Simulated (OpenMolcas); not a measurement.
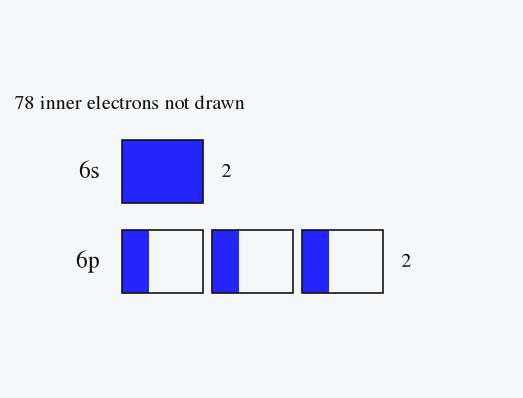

Fig. 1: The outer shells of the leading configuration of the lowest level: a box for each of the 2l + 1 orbitals, shaded by the share of the shell that is filled, with the electron count at the right.

**Run report: Pb, multiconfigurational calculation**

System: Pb.
Method: state-averaged CASSCF, active space 2 electrons in the shell 6p, basis ANO-RCC-VDZ, DKH2 scalar Hamiltonian, spin-orbit coupling by RASSI with atomic mean-field integrals (OpenMolcas).

**The input**
```
&GATEWAY
Coord
1

Pb 0.0 0.0 0.0
Basis=ANO-RCC-VDZ
Group=XYZ
NoMove
AngMom=0.0 0.0 0.0
AMFI
&SEWARD
&RASSCF
FileOrb=start.orb
Symmetry=1
Spin=3
nActEl=2 0 0
Inactive=21 19
Ras2=0 3
CIRoot=3 3 1
SDav=3
CIMx=300
Iter=120 100
PrWF=0.3
OrbListing=Nothing
MaxOrb=0
Atom
>>> COPY $Project.JobIph JOB001
&RASSCF
FileOrb=start.orb
Symmetry=1
Spin=1
nActEl=2 0 0
Inactive=21 19
Ras2=0 3
CIRoot=6 6 1
SDav=6
CIMx=300
Iter=120 100
PrWF=0.3
OrbListing=Nothing
MaxOrb=0
Atom
>>> COPY $Project.JobIph JOB002
&RASSI
NrOfJobIphs=2 3 6
1 2 3
1 2 3 4 5 6
IphNames
JOB001
JOB002
EJob
SpinOrbit
DIPRint=1.0
SOCoupling=1000.0
Subsets=2
MEES
Property=10
'ANGMOM' 1 'ANGMOM' 2 'ANGMOM' 3 'MLTPL  1' 1 'MLTPL  1' 2 'MLTPL  1' 3
'AMFI' 1 'AMFI' 2 'AMFI' 3 'MLTPL  2' 6
SOProperty=3
'ANGMOM' 1 'ANGMOM' 2 'ANGMOM' 3
```

The file start.orb holds starting orbitals from an earlier step. A driver script formed the levels outside the program, from RASSI's spin-orbit matrix and the active-space energies, averaged over the components of each term or state.

Hardware: 1 thread of Arm Neoverse V1, 112 GiB of memory available, shared host.

Command:
```bash
OMP_NUM_THREADS=1 MOLCAS_MEM=2252 MOLCAS_PROJECT=a pymolcas a.inp > a.log  # once for each step of the input, in one work folder
```

**Log (extracts)**
```
--- SEWARD ---
Basis set label: PB.ANO-RCC...7S6P3D1F.

      Electronic valence basis set:
      ------------------
      Associated Effective Charge  82.000000 au
      Associated Actual Charge     82.000000 au
      Nuclear Model: Point charge

      Shell  nPrim  nBasis  Cartesian Spherical Contaminant
         s      25       7        X
         p      22       6        X
         d      16       3                 X
         f      12       1                 X
                  Relativistic Douglas-Kroll-Hess integrals:
                    - DKH order of Hamiltonian: 2
                    - DKH order of Properties : 0
                  Atomic mean-field integrals
--- RASSCF ---
Wave function specifications:
      -----------------------------

      Number of closed shell electrons          80
      Number of electrons in active shells       2
      Max number of holes in RAS1 space          0
      Max nr of electrons in RAS3 space          0
      Number of inactive orbitals               40
      Number of active orbitals                  3
      Number of secondary orbitals               4
      Spin quantum number                      1.0
      State symmetry                             1
Orbital specifications:
      -----------------------

      Symmetry species                           1   2
                                                ag  au
      Frozen orbitals                            0   0
      Inactive orbitals                         21  19
      Active orbitals                            0   3
      RAS1 orbitals                              0   0
      RAS2 orbitals                              0   3
      RAS3 orbitals                              0   0
      Secondary orbitals                         1   3
      Deleted orbitals                           0   0
      Number of basis functions                 22  25
      Number of CSFs                             3
      Number of root(s) required                 3
      Iter CI   SX   CI       RASSCF       Energy    max ROT     max BLB   max BLB  Level Ln srch  Step   QN
          iter iter root      energy       change     param      element    value   shift minimum  type update
 Nr of preliminary CI iterations:   1
      Total energies have been shifted. Add               -20000.00 au
        1   1    4    0  -861.69816026    0.00E+00   4.65E-03   21  22 1 -8.41E-03*  0.00   0.00    SX    NO
        2   1    3    0  -861.69821849   -5.82E-05*  6.45E-04   19  25 2 -7.52E-04*  0.00   0.00    SX    NO
        3   1    3    0  -861.69821926   -7.69E-07*  8.54E-05   21  22 1 -2.12E-04*  0.00   0.00    SX    NO
        4   1    3    0  -861.69821928   -2.11E-08*  1.52E-05   21  22 1 -3.35E-05   0.00   0.00    SX    NO
        5   1    2    0  -861.69821928   -1.02E-09   5.14E-06   21  22 1 -9.68E-06   0.00   1.25    QN   YES
      Convergence after  5 iterations
        6   1    2    0  -861.69821928   -2.55E-11   5.14E-06   21  22 1  2.02E-07   0.00   1.25    QN   YES
      Natural orbitals and occupation numbers for root  1
      sym 2:   1.000000   0.000000   1.000000
      Natural orbitals and occupation numbers for root  2
      sym 2:   1.000000   1.000000  -0.000000
      Natural orbitals and occupation numbers for root  3
      sym 2:   0.000000   1.000000   1.000000
::    RASSCF root number  1 Total energy: -20861.69821928
::    RASSCF root number  2 Total energy: -20861.69821928
::    RASSCF root number  3 Total energy: -20861.69821928
--- RASSCF ---
Wave function specifications:
      -----------------------------

      Number of closed shell electrons          80
      Number of electrons in active shells       2
      Max number of holes in RAS1 space          0
      Max nr of electrons in RAS3 space          0
      Number of inactive orbitals               40
      Number of active orbitals                  3
      Number of secondary orbitals               4
      Spin quantum number                      0.0
      State symmetry                             1
Orbital specifications:
      -----------------------

      Symmetry species                           1   2
                                                ag  au
      Frozen orbitals                            0   0
      Inactive orbitals                         21  19
      Active orbitals                            0   3
      RAS1 orbitals                              0   0
      RAS2 orbitals                              0   3
      RAS3 orbitals                              0   0
      Secondary orbitals                         1   3
      Deleted orbitals                           0   0
      Number of basis functions                 22  25
      Number of CSFs                             6
      Number of root(s) required                 6
      Iter CI   SX   CI       RASSCF       Energy    max ROT     max BLB   max BLB  Level Ln srch  Step   QN
          iter iter root      energy       change     param      element    value   shift minimum  type update
 Nr of preliminary CI iterations:   1
      Total energies have been shifted. Add               -20000.00 au
        1   1    4    0  -861.65606244    0.00E+00  -1.27E-02   20  23 2 -4.96E-03*  0.00   0.00    SX    NO
        2   1    3    0  -861.65625175   -1.89E-04* -1.08E-03   21  22 1  2.68E-03*  0.00   0.00    SX    NO
        3   1    3    0  -861.65625529   -3.54E-06*  2.12E-04   21  22 1  3.42E-04*  0.00   0.00    SX    NO
        4   1    3    0  -861.65625542   -1.34E-07*  4.53E-05   21  22 1  1.12E-04*  0.00   0.00    SX    NO
        5   1    2    0  -861.65625543   -6.78E-09  -1.23E-05   21  22 1  2.31E-05   0.00   1.29    QN   YES
      Convergence after  5 iterations
        6   1    2    0  -861.65625543   -4.00E-10  -1.23E-05   19  23 2 -4.04E-07   0.00   1.29    QN   YES
      Natural orbitals and occupation numbers for root  1
      sym 2:   1.332778   0.310055   0.357167
      Natural orbitals and occupation numbers for root  2
      sym 2:   0.956762   0.001795   1.041443
      Natural orbitals and occupation numbers for root  3
      sym 2:   0.980404   1.019219   0.000377
::    RASSCF root number  1 Total energy: -20861.66461047
::    RASSCF root number  2 Total energy: -20861.66461047
::    RASSCF root number  3 Total energy: -20861.66461047
::    RASSCF root number  4 Total energy: -20861.66461047
::    RASSCF root number  5 Total energy: -20861.66461047
::    RASSCF root number  6 Total energy: -20861.61448023
--- RASSI ---
SPIN-FREE ENERGIES:
  (Shifted by EMIN (a.u.) =     -20861.6982192801)

 SF State       Relative EMIN(au)   Rel lowest level(eV)    D:o, cm**(-1)      L_eff

     1             0.0000000000        0.0000000000              0.0000         1.0
     2             0.0000000000        0.0000000000              0.0000         1.0
     3             0.0000000000        0.0000000000              0.0000         1.0
     4             0.0336088118        0.9145423601           7376.2816         2.0
     5             0.0336088118        0.9145423601           7376.2816         2.0
     6             0.0336088118        0.9145423601           7376.2816         2.0
     7             0.0336088123        0.9145423741           7376.2817         2.0
     8             0.0336088123        0.9145423741           7376.2817         2.0
     9             0.0837390496        2.2786556221          18378.5970         0.0
     Dipole printing threshold changed to   1.00000000E+00
Eigenvalues of complex Hamiltonian:
   -----------------------------------
  (Shifted by EMIN (a.u.) =     -20861.6982192801)

 SO State       Relative EMIN(au)   Rel lowest level(eV)    D:o, cm**(-1)     J-value

     1            -0.0428037162        0.0000000000              0.0000        -0.0
     2            -0.0147984235        0.7620628375           6146.4513         0.8
     3            -0.0147984235        0.7620628375           6146.4513         0.8
     4            -0.0147984234        0.7620628397           6146.4513         0.6
     5             0.0017032595        1.2110965065           9768.1521         1.0
     6             0.0017032595        1.2110965076           9768.1521         1.4
     7             0.0017032595        1.2110965074           9768.1521         1.7
     8             0.0017032595        1.2110965065           9768.1521         1.8
     9             0.0017032595        1.2110965076           9768.1521         1.8
    10             0.0467039759        2.4356283813          19644.6677         1.0
    11             0.0467039759        2.4356283813          19644.6677         1.8
    12             0.0467039758        2.4356283810          19644.6677         1.3
    13             0.0467039762        2.4356283919          19644.6678         1.8
    14             0.0467039762        2.4356283919          19644.6678         1.8
    15             0.0969459189        3.8027812986          30671.4996         0.0
Weights of the five most important spin-orbit-free states for each spin-orbit state.

 SO State  Total energy (au)           Spin-free states, spin, and weights
 -------------------------------------------------------------------------------------------------------
    1        -0.042804       1 1.0  0.3018    2 1.0  0.3018    3 1.0  0.3018    9 0.0  0.0945    4 0.0  0.0000
    2        -0.014798       3 1.0  0.5000    2 1.0  0.4995    1 1.0  0.0005    6 0.0  0.0000    5 0.0  0.0000
    3        -0.014798       3 1.0  0.5000    1 1.0  0.4995    2 1.0  0.0005    5 0.0  0.0000    6 0.0  0.0000
    4        -0.014798       2 1.0  0.5000    1 1.0  0.5000    3 1.0  0.0000    6 0.0  0.0000    7 0.0  0.0000
    5         0.001703       3 1.0  0.3531    6 0.0  0.2827    1 1.0  0.2043    2 1.0  0.1516    5 0.0  0.0074
    6         0.001703       1 1.0  0.3381    2 1.0  0.2878    8 0.0  0.2435    3 1.0  0.0831    4 0.0  0.0466
    7         0.001703       3 1.0  0.3907    4 0.0  0.2432    2 1.0  0.1704    1 1.0  0.1479    8 0.0  0.0454
    8         0.001703       3 1.0  0.3530    5 0.0  0.2822    2 1.0  0.2048    1 1.0  0.1512    6 0.0  0.0076
    9         0.001703       2 1.0  0.3670    1 1.0  0.3402    7 0.0  0.2888    3 1.0  0.0018    8 0.0  0.0013
   10         0.046704       6 0.0  0.7068    3 1.0  0.1455    2 1.0  0.0771    1 1.0  0.0684    5 0.0  0.0022
   11         0.046704       5 0.0  0.7062    3 1.0  0.1455    1 1.0  0.0770    2 1.0  0.0685    6 0.0  0.0022
   12         0.046704       4 0.0  0.7085    3 1.0  0.1938    2 1.0  0.0489    1 1.0  0.0483    5 0.0  0.0005
```

**Spin-orbit levels, grouped by J and assigned**

```tsv
Configuration	Level	E (cm⁻¹)	LS purity (%)	Landé g
6p²	³P₀	0	91	–
6p²	³P₁	6,146	100	1.501
6p²	³P₂	9,768	71	1.355
6p²	¹D₂	19,640	71	1.146
6p²	¹S₀	30,670	91	–
```

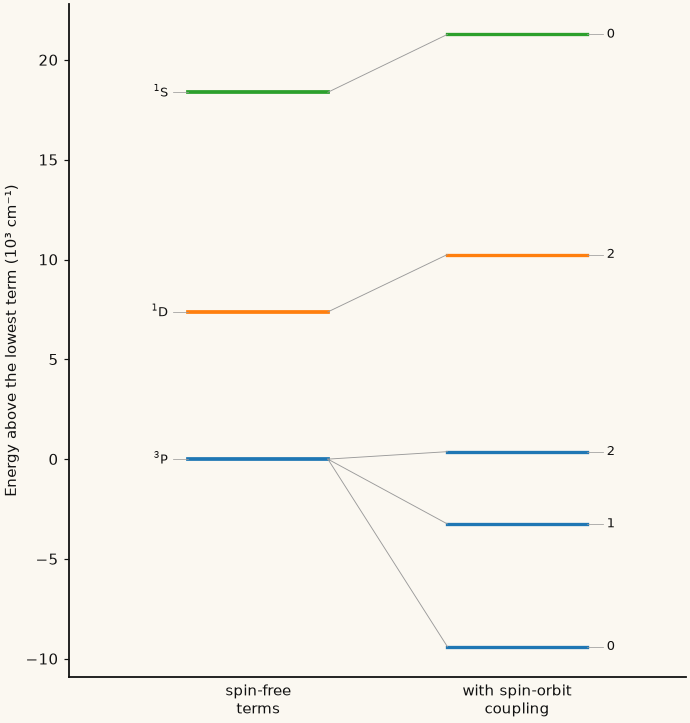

Fig. 2: Terms of neutral lead without and with spin-orbit coupling; numbers at the right are J. ³P (at 0) splits over 9,770 cm⁻¹ into J = 0, 1, 2 from the bottom up (normal); ¹D (at 7,380 cm⁻¹) gives the one level J = 2; ¹S (at 18,400 cm⁻¹) gives the one level J = 0. The ground level lies 9,390 cm⁻¹ below the lowest term.

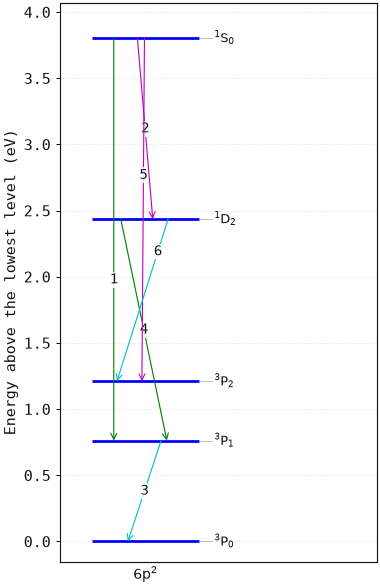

Fig. 3: Levels of neutral lead with 6 numbered transitions. Rates are at computed energies.

| No. | Upper | Lower | Type | λ (vacuum) | A (s⁻¹) |
| --- | --- | --- | --- | --- | --- |
| 1 | 6p² ¹S₀ | 6p² ³P₁ | M1 | 408 nm | 76 |
| 2 | 6p² ¹S₀ | 6p² ¹D₂ | E2 | 907 nm | 4.2 |
| 3 | 6p² ³P₁ | 6p² ³P₀ | M1 | 1630 nm | 3.8 |
| 4 | 6p² ¹D₂ | 6p² ³P₁ | M1 | 741 nm | 9.7 |
| 5 | 6p² ¹S₀ | 6p² ³P₂ | E2 | 478 nm | 20 |
| 6 | 6p² ¹D₂ | 6p² ³P₂ | M1 | 1010 nm | 8.1 |

Line 1 has the largest rate; it falls in the visible region.

**Key numbers**

- outcome: converged
- lowest level: 6p² ³P₀
- first excited level: 6p² ³P₁, 6,146 cm⁻¹
- energy of the lowest spin-free term: −20861.69822 hartree
- energy of the lowest spin-orbit level: −20861.74102 hartree
- largest spread among components of a term: 0.0 cm⁻¹
- wall time: 2.6 s

**Remarks**

Without dynamic correlation the splittings between terms come out too large, often by 20 to 50 %. To bear in mind: spin-orbit splittings of 6p ions too small; only configurations of the active space are included.
